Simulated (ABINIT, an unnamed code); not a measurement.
# Phonons of TlBi₂ computed with the unnamed code and ABINIT

TlBi₂ (space group P6/mmm, No. 191); a = 5.627 Å and c = 3.345 Å. All runs use PBEsol.

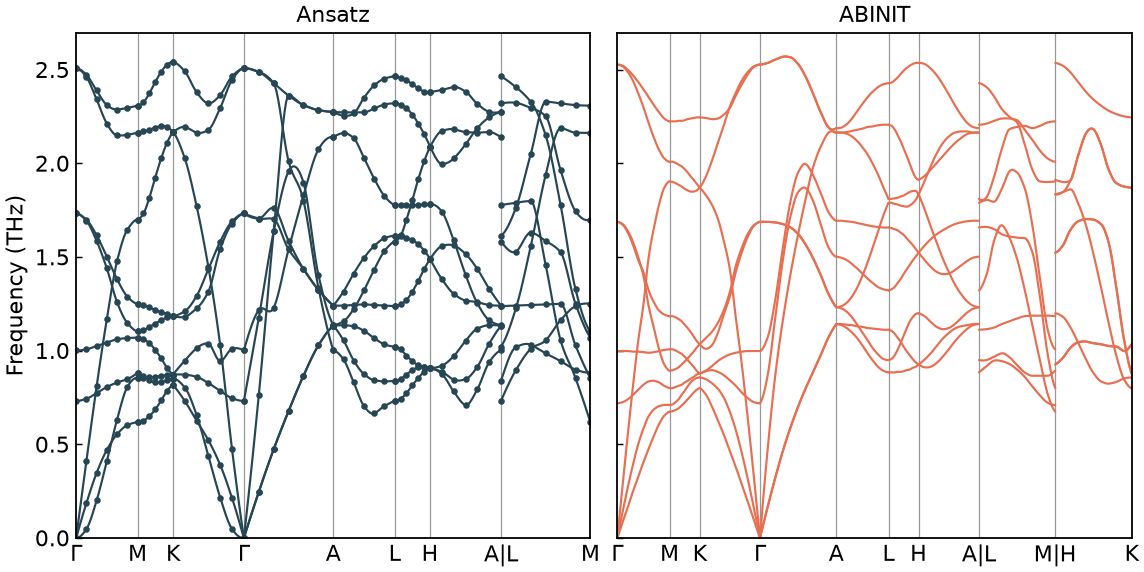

| branch at A | unnamed code (THz) | ABINIT (THz) |
| --- | --- | --- |
| 1 | 1.00 | 1.14 |
| 2 | 1.13 | 1.14 |
| 3 | 1.13 | 1.23 |
| 4 | 1.14 | 1.23 |
| 5 | 1.24 | 1.50 |
| 6 | 1.24 | 1.69 |
| 7 | 2.14 | 2.16 |
| 8 | 2.28 | 2.16 |
| 9 | 2.28 | 2.19 |

The programs don't agree on all branches. The largest difference at the labelled points that lie on all the meshes is 0.45 THz, at A between the unnamed code and ABINIT: 17.6 % of the highest frequency. Besides the program, at least the pseudopotentials, the smearing, the cutoffs, the k-point meshes and the mesh or supercell behind the force constants differ between the runs. At points that aren't on all the meshes interpolation adds differences of its own. The plot alone doesn't tell which run is closer to the truth.

Wall times in the study that this comes from, which may hold more runs than are used here (PBEsol, TlBi2, 3 atoms), on shared hosts:

| program | run | k-mesh | cutoff | q-mesh | dense mesh | hardware | wall time |
| --- | --- | --- | --- | --- | --- | --- | --- |
| unnamed code | DFPT phonons and electron-phonon coupling | 9×9×12 | 420 eV | 3×3×4 | 12×12×16 | 1 × NVIDIA GB200 (shared by up to 2 runs) with 16 threads of Arm Neoverse V2 | 71 s |
| ABINIT | single point | 6×6×8 | 29 Ha | – | – | 16 MPI ranks of Arm Neoverse V2 | – |
| ABINIT | phonons by linear response | 6×6×8 | 29 Ha | 2×2×4 | – | 16 MPI ranks of Arm Neoverse V2 | – |
| ABINIT | phonon dispersion | 6×6×8 | 29 Ha | 2×2×4 | – | 1 thread of Arm Neoverse V2 | – |

Each time is that of one step. Some steps read the files of earlier runs, which need not all be listed here.
